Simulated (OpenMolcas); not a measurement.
Multiconfigurational calculation, with input and output: V³⁺

System: V³⁺, among 8 point charges of −1.6 e at 2.01 Å, cube (Oh), whose field is part of the energies.
Method: state-averaged CASSCF, active space 2 electrons in the shell 3d, basis ANO-RCC-VDZP, DKH2 scalar Hamiltonian, spin-orbit coupling by RASSI with atomic mean-field integrals (OpenMolcas).

The input:
```
&GATEWAY
Coord
1

V 0.0 0.0 0.0
Basis=ANO-RCC-VDZP
Group=XYZ
NoMove
AngMom=0.0 0.0 0.0
AMFI
XField
4 Angstrom 0
1.160474 1.160474 1.160474 -1.600000
1.160474 1.160474 -1.160474 -1.600000
1.160474 -1.160474 1.160474 -1.600000
1.160474 -1.160474 -1.160474 -1.600000
&SEWARD
&RASSCF
FileOrb=start.orb
Symmetry=1
Spin=3
nActEl=2 0 0
Inactive=3 6
Ras2=5 0
CIRoot=10 10 1
SDav=10
CIMx=300
Iter=120 100
PrWF=0.3
OrbListing=Nothing
MaxOrb=0
>>> COPY $Project.JobIph JOB001
&RASSCF
FileOrb=start.orb
Symmetry=1
Spin=1
nActEl=2 0 0
Inactive=3 6
Ras2=5 0
CIRoot=15 15 1
SDav=15
CIMx=300
Iter=120 100
PrWF=0.3
OrbListing=Nothing
MaxOrb=0
>>> COPY $Project.JobIph JOB002
&RASSI
NrOfJobIphs=2 10 15
1 2 3 4 5 6 7 8 9 10
1 2 3 4 5 6 7 8 9 10 11 12 13 14 15
IphNames
JOB001
JOB002
EJob
SpinOrbit
DIPRint=1.0
SOCoupling=1000.0
Subsets=2
Property=9
'ANGMOM' 1 'ANGMOM' 2 'ANGMOM' 3 'MLTPL  1' 1 'MLTPL  1' 2 'MLTPL  1' 3
'AMFI' 1 'AMFI' 2 'AMFI' 3
SOProperty=3
'ANGMOM' 1 'ANGMOM' 2 'ANGMOM' 3
```

The file start.orb holds starting orbitals from an earlier step. A driver script formed the levels outside the program, from RASSI's spin-orbit matrix and the active-space energies, averaged over the components of each term or state.

Hardware: 1 thread of Arm Neoverse V1, 24 GiB of memory available, shared host.

Run as:
```bash
OMP_NUM_THREADS=1 MOLCAS_MEM=1689 MOLCAS_PROJECT=a pymolcas a.inp > a.log  # once for each step of the input, in one work folder
```

Output (extracts):
```
--- SEWARD ---
Basis set label: V.ANO-RCC...5S4P2D1F.

      Electronic valence basis set:
      ------------------
      Associated Effective Charge  23.000000 au
      Associated Actual Charge     23.000000 au
      Nuclear Model: Point charge

      Shell  nPrim  nBasis  Cartesian Spherical Contaminant
         s      21       5        X
         p      15       4        X
         d      10       2                 X
         f       6       1                 X
                  Relativistic Douglas-Kroll-Hess integrals:
                    - DKH order of Hamiltonian: 2
                    - DKH order of Properties : 0
                  Atomic mean-field integrals
--- RASSCF ---
Wave function specifications:
      -----------------------------

      Number of closed shell electrons          18
      Number of electrons in active shells       2
      Max number of holes in RAS1 space          0
      Max nr of electrons in RAS3 space          0
      Number of inactive orbitals                9
      Number of active orbitals                  5
      Number of secondary orbitals              20
      Spin quantum number                      1.0
      State symmetry                             1
Orbital specifications:
      -----------------------

      Symmetry species                           1   2
                                                ag  au
      Frozen orbitals                            0   0
      Inactive orbitals                          3   6
      Active orbitals                            5   0
      RAS1 orbitals                              0   0
      RAS2 orbitals                              5   0
      RAS3 orbitals                              0   0
      Secondary orbitals                         7  13
      Deleted orbitals                           0   0
      Number of basis functions                 15  19
      Number of CSFs                            10
      Number of root(s) required                10
      Iter CI   SX   CI       RASSCF       Energy    max ROT     max BLB   max BLB  Level Ln srch  Step   QN
          iter iter root      energy       change     param      element    value   shift minimum  type update
 Nr of preliminary CI iterations:   1
        1   1    6    0  -956.31187233    0.00E+00  -1.53E-01*   6  12 2 -3.26E-01*  0.93   0.00    SX    NO
        2   1    5    0  -956.45521679   -1.43E-01* -4.79E-02    4  11 1  3.45E-02*  1.05   0.00    SX    NO
        3   1    5    0  -956.46547145   -1.03E-02* -2.15E-02    4  10 2  2.61E-02*  1.08   0.00    SX    NO
        4   1    5    0  -956.46778926   -2.32E-03* -1.03E-02    4  10 2  1.36E-02*  1.08   0.00    SX    NO
        5   1    5    0  -956.46835890   -5.70E-04* -9.79E-03    6  12 2  6.65E-03*  1.09   1.99    LS   YES
        6   1    4    0  -956.46854666   -1.88E-04* -1.07E-03    6   9 2 -1.25E-03*  1.09   1.04    QN   YES
        7   1    4    0  -956.46854940   -2.74E-06* -7.01E-04    5   8 2 -5.24E-04*  1.09   1.66    LS   YES
        8   1    4    0  -956.46854991   -5.11E-07*  3.31E-04    6  12 2 -2.02E-04*  1.09   1.00    QN   YES
        9   1    4    0  -956.46855014   -2.28E-07*  9.23E-05    3   9 1  5.74E-05   1.09   1.25    QN   YES
       10   1    4    0  -956.46855016   -1.72E-08*  2.53E-05    6   9 2  3.12E-05   1.09   1.19    QN   YES
       11   1    3    0  -956.46855016   -1.58E-09  -7.02E-06    6   9 2  9.53E-06   1.09   1.28    QN   YES
      Convergence after 11 iterations
       12   1    3    0  -956.46855016   -1.38E-10  -7.02E-06    3  10 1  1.35E-06   1.09   1.28    QN   YES
      Natural orbitals and occupation numbers for root  1
      sym 1:  -0.000000  -0.000000   1.000000  -0.000000   1.000000
      Natural orbitals and occupation numbers for root  2
      sym 1:  -0.000000   0.955052   0.955052   0.044948   0.044948
      Natural orbitals and occupation numbers for root  3
      sym 1:   0.000000   0.235511   0.235511   0.764489   0.764489
::    RASSCF root number  1 Total energy:   -956.51290916
::    RASSCF root number  2 Total energy:   -956.49465932
::    RASSCF root number  3 Total energy:   -956.49465932
::    RASSCF root number  4 Total energy:   -956.49465932
::    RASSCF root number  5 Total energy:   -956.48064370
::    RASSCF root number  6 Total energy:   -956.48064370
::    RASSCF root number  7 Total energy:   -956.48064370
::    RASSCF root number  8 Total energy:   -956.41556113
::    RASSCF root number  9 Total energy:   -956.41556113
::    RASSCF root number 10 Total energy:   -956.41556113
--- RASSCF ---
Wave function specifications:
      -----------------------------

      Number of closed shell electrons          18
      Number of electrons in active shells       2
      Max number of holes in RAS1 space          0
      Max nr of electrons in RAS3 space          0
      Number of inactive orbitals                9
      Number of active orbitals                  5
      Number of secondary orbitals              20
      Spin quantum number                      0.0
      State symmetry                             1
Orbital specifications:
      -----------------------

      Symmetry species                           1   2
                                                ag  au
      Frozen orbitals                            0   0
      Inactive orbitals                          3   6
      Active orbitals                            5   0
      RAS1 orbitals                              0   0
      RAS2 orbitals                              5   0
      RAS3 orbitals                              0   0
      Secondary orbitals                         7  13
      Deleted orbitals                           0   0
      Number of basis functions                 15  19
      Number of CSFs                            15
      Number of root(s) required                15
      Iter CI   SX   CI       RASSCF       Energy    max ROT     max BLB   max BLB  Level Ln srch  Step   QN
          iter iter root      energy       change     param      element    value   shift minimum  type update
 Nr of preliminary CI iterations:   1
        1   1    3    0  -956.39620193    0.00E+00   8.86E-03    5  12 1 -5.78E-03*  1.09   0.00    SX    NO
        2   1    5    0  -956.39674724   -5.45E-04* -4.26E-03    4  10 2 -4.53E-03*  1.09   0.00    SX    NO
        3   1    5    0  -956.39687842   -1.31E-04*  2.26E-03    4  10 2 -2.83E-03*  1.08   0.00    SX    NO
        4   1    4    0  -956.39691381   -3.54E-05*  1.22E-03    4  10 2 -1.52E-03*  1.08   0.00    SX    NO
        5   1    4    0  -956.39692350   -9.69E-06*  1.34E-03    4  10 2 -7.90E-04*  1.08   2.10    LS   YES
        6   1    4    0  -956.39692717   -3.67E-06* -6.02E-05    4   7 2  5.25E-05   1.08   1.01    QN   YES
        7   1    3    0  -956.39692719   -2.20E-08*  5.79E-05    4   7 2  1.79E-05   1.08   1.99    QN   YES
        8   1    3    0  -956.39692720   -7.68E-09  -1.20E-06    4   7 2 -5.22E-06   1.08   1.01    QN   YES
      Convergence after  8 iterations
        9   1    3    0  -956.39692720   -2.21E-11  -1.20E-06    4   7 2 -2.06E-06   1.08   1.01    QN   YES
      Natural orbitals and occupation numbers for root  1
      sym 1:   0.902765   0.008844   0.902765   0.121121   0.064505
      Natural orbitals and occupation numbers for root  2
      sym 1:   0.902765   0.120802   0.902765   0.008526   0.065142
      Natural orbitals and occupation numbers for root  3
      sym 1:   0.772624   0.770405   0.000024   0.226714   0.230232
::    RASSCF root number  1 Total energy:   -956.44402331
::    RASSCF root number  2 Total energy:   -956.44402331
::    RASSCF root number  3 Total energy:   -956.42711412
::    RASSCF root number  4 Total energy:   -956.42711412
::    RASSCF root number  5 Total energy:   -956.42711412
::    RASSCF root number  6 Total energy:   -956.40624735
::    RASSCF root number  7 Total energy:   -956.39929274
::    RASSCF root number  8 Total energy:   -956.39929274
::    RASSCF root number  9 Total energy:   -956.39929274
::    RASSCF root number 10 Total energy:   -956.38748613
::    RASSCF root number 11 Total energy:   -956.38748613
::    RASSCF root number 12 Total energy:   -956.38452752
::    RASSCF root number 13 Total energy:   -956.38452752
::    RASSCF root number 14 Total energy:   -956.38452752
::    RASSCF root number 15 Total energy:   -956.25183867
--- RASSI ---
SPIN-FREE ENERGIES:
  (Shifted by EMIN (a.u.) =       -956.5129091634)

 SF State       Relative EMIN(au)   Rel lowest level(eV)    D:o, cm**(-1)      L_eff

     1             0.0000000000        0.0000000000              0.0000         3.0
     2             0.0182498462        0.4966036149           4005.3783         3.0
     3             0.0182498462        0.4966036149           4005.3783         3.0
     4             0.0182498462        0.4966036149           4005.3783         3.0
     5             0.0322654641        0.8779880058           7081.4508         3.0
     6             0.0322654641        0.8779880058           7081.4508         3.0
     7             0.0322654641        0.8779880058           7081.4508         3.0
    11             0.0688858526        1.8744795426          15118.6971         2.4
    12             0.0688858526        1.8744795426          15118.6971         2.4
    13             0.0857950430        2.3346020522          18829.8354         2.2
    14             0.0857950430        2.3346020522          18829.8354         2.2
    15             0.0857950430        2.3346020522          18829.8354         2.2
    10             0.0973480374        2.6489750454          21365.4246         1.0
     8             0.0973480374        2.6489750454          21365.4246         1.0
     9             0.0973480374        2.6489750454          21365.4246         1.0
    16             0.1066618167        2.9024158916          23409.5629         3.9
    17             0.1136164232        3.0916603767          24935.9226         4.0
    18             0.1136164232        3.0916603767          24935.9226         4.0
    19             0.1136164232        3.0916603767          24935.9226         4.0
    20             0.1254230336        3.4129346108          27527.1741         3.8
    21             0.1254230336        3.4129346108          27527.1741         3.8
    22             0.1283816449        3.4934425267          28176.5142         3.9
    23             0.1283816449        3.4934425267          28176.5142         3.9
    24             0.1283816449        3.4934425267          28176.5142         3.9
    25             0.2610704917        7.1040899872          57298.3499         0.3
     Dipole printing threshold changed to   1.00000000E+00
Eigenvalues of complex Hamiltonian:
   -----------------------------------
  (Shifted by EMIN (a.u.) =       -956.5129091634)

 SO State       Relative EMIN(au)   Rel lowest level(eV)    D:o, cm**(-1)     J-value

     1            -0.0001166195        0.0000000000              0.0000         2.5
     2            -0.0001166195        0.0000000000              0.0000         2.5
     3            -0.0001166195        0.0000000000              0.0000         2.5
     4             0.0177461333        0.4860702670           3920.4211         2.4
     5             0.0180196527        0.4935131083           3980.4517         2.5
     6             0.0180196527        0.4935131083           3980.4517         2.5
     7             0.0180196527        0.4935131083           3980.4517         2.5
     8             0.0182677517        0.5002642267           4034.9031         2.6
     9             0.0182677517        0.5002642267           4034.9031         2.4
    10             0.0184367754        0.5048635949           4071.9995         2.7
    11             0.0184367754        0.5048635949           4071.9995         2.7
    12             0.0184367754        0.5048635949           4071.9995         2.6
    13             0.0316010081        0.8630806155           6961.2146         2.3
    14             0.0316010081        0.8630806155           6961.2146         2.3
    15             0.0316010081        0.8630806155           6961.2146         2.3
    16             0.0317107138        0.8660658597           6985.2922         2.5
    17             0.0317107138        0.8660658597           6985.2922         2.4
    18             0.0330415349        0.9022793461           7277.3737         2.4
    19             0.0330415349        0.9022793461           7277.3737         3.0
    20             0.0330415349        0.9022793461           7277.3737         3.3
    21             0.0336957105        0.9200803728           7420.9487         3.2
    22             0.0688898589        1.8777619382          15145.1714         1.9
    23             0.0688898589        1.8777619382          15145.1714         1.9
    24             0.0856463341        2.3337288562          18822.7926         1.3
    25             0.0856463341        2.3337288562          18822.7926         1.9
    26             0.0856463341        2.3337288562          18822.7926         1.9
    27             0.0963696882        2.6255261879          21176.2968         0.2
    28             0.0968771029        2.6393336446          21287.6615         0.7
    29             0.0968771029        2.6393336446          21287.6615         0.7
    30             0.0968771029        2.6393336446          21287.6615         1.0
    31             0.0978612225        2.6661129039          21503.6508         2.0
    32             0.0978612225        2.6661129039          21503.6508         1.0
    33             0.0979914768        2.6696573017          21532.2383         1.8
    34             0.0979914768        2.6696573017          21532.2383         1.8
    35             0.0979914768        2.6696573017          21532.2383         1.1
    36             0.1066798208        2.9060791878          23439.1094         3.1
    37             0.1136280707        3.0951507000          24964.0740         1.6
    38             0.1136280707        3.0951507000          24964.0740         3.8
    39             0.1136280707        3.0951507000          24964.0740         3.8
    40             0.1254426870        3.4166427858          27557.0825         3.2
    41             0.1254426870        3.4166427858          27557.0825         2.8
Weights of the five most important spin-orbit-free states for each spin-orbit state.

 SO State  Total energy (au)           Spin-free states, spin, and weights
 -------------------------------------------------------------------------------------------------------
    1        -0.000117       1 1.0  0.9940    4 1.0  0.0029    2 1.0  0.0021    3 1.0  0.0008   14 0.0  0.0001
    2        -0.000117       1 1.0  0.9940    2 1.0  0.0028    3 1.0  0.0028    4 1.0  0.0002   15 0.0  0.0001
    3        -0.000117       1 1.0  0.9940    4 1.0  0.0027    3 1.0  0.0022    2 1.0  0.0009   13 0.0  0.0001
    4         0.017746       2 1.0  0.3333    4 1.0  0.3333    3 1.0  0.3333   12 0.0  0.0000    5 1.0  0.0000
    5         0.018020       3 1.0  0.4896    2 1.0  0.4471    4 1.0  0.0523    1 1.0  0.0059    7 1.0  0.0023
    6         0.018020       3 1.0  0.4843    4 1.0  0.4487    2 1.0  0.0560    1 1.0  0.0059    6 1.0  0.0020
    7         0.018020       4 1.0  0.4879    2 1.0  0.4859    3 1.0  0.0151    1 1.0  0.0059    6 1.0  0.0024
    8         0.018268       4 1.0  0.4849    3 1.0  0.2866    2 1.0  0.2125    7 1.0  0.0060    6 1.0  0.0057
    9         0.018268       2 1.0  0.4435    3 1.0  0.3694    4 1.0  0.1711    5 1.0  0.0066    6 1.0  0.0046
   10         0.018437       4 1.0  0.4933    3 1.0  0.3624    2 1.0  0.1402    6 1.0  0.0019    5 1.0  0.0013
   11         0.018437       4 1.0  0.4976    2 1.0  0.3477    3 1.0  0.1505    6 1.0  0.0018    5 1.0  0.0013
   12         0.018437       2 1.0  0.5080    3 1.0  0.4829    4 1.0  0.0049    7 1.0  0.0021    5 1.0  0.0016
```

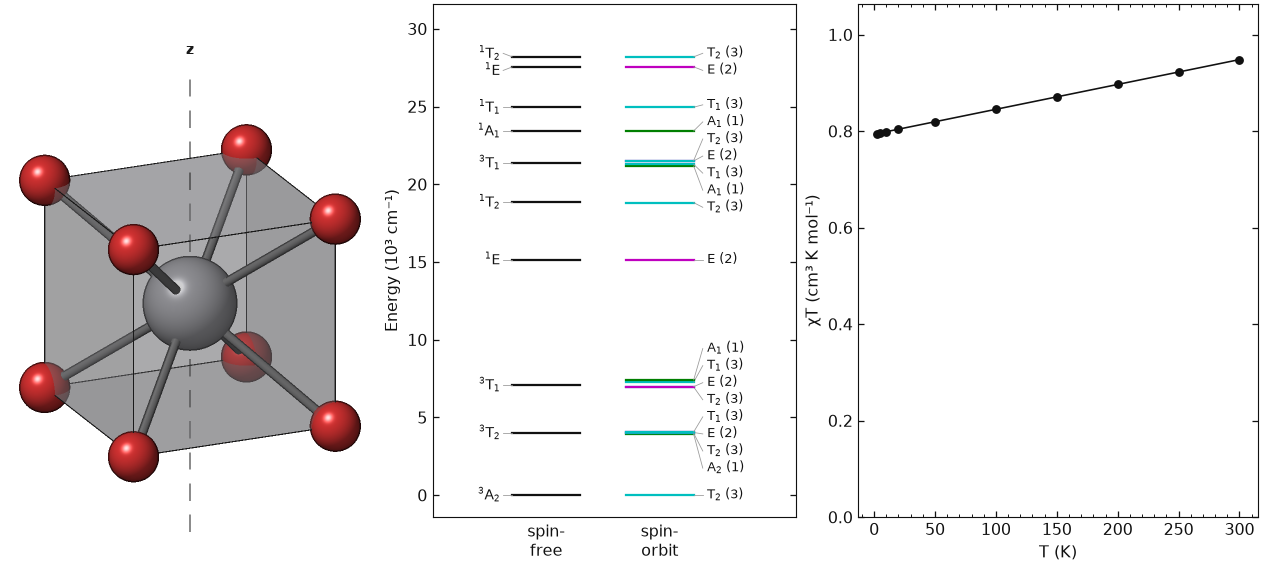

**Figure 1.** V³⁺ (3d²) among 8 point charges of −1.6 e at 2.01 Å, arranged as: cube (Oh), with its levels and susceptibility. Labels give the representation in O, Td, D4 or D3 as the site allows (double group for half-integer spin) where it could be assigned and, in brackets, the degeneracy; spin-free states, where drawn, share the zero of the spin-orbit levels. Powder susceptibility by Van Vleck's formula. The ground level is T₂, 3-fold degenerate, 100 % from states of spin multiplicity 3. The next level lies at 3,920 cm⁻¹ (A₂). The lowest spin-free state is ³A₂, from the free-ion F term; of the same spin there follow at 4,010 cm⁻¹ (³T₂), 7,080 cm⁻¹ (³T₁) and 21,400 cm⁻¹ (³T₁) above it. χT is 0.795 cm³ K mol⁻¹ at 2 K and 0.949 at 300 K, an effective moment of 2.75 μB.

Summary:

- outcome: converged
- energy of the lowest spin-free term: −956.51291 hartree
- energy of the lowest spin-orbit level: −956.51303 hartree
- largest spread among components of a term: 0.0 cm⁻¹
- wall time: 5.4 s

Notes:

Without dynamic correlation the splittings between terms come out too large, often by 20 to 50 %. Limits: point charges lack covalency, field too small at true ligand charges.
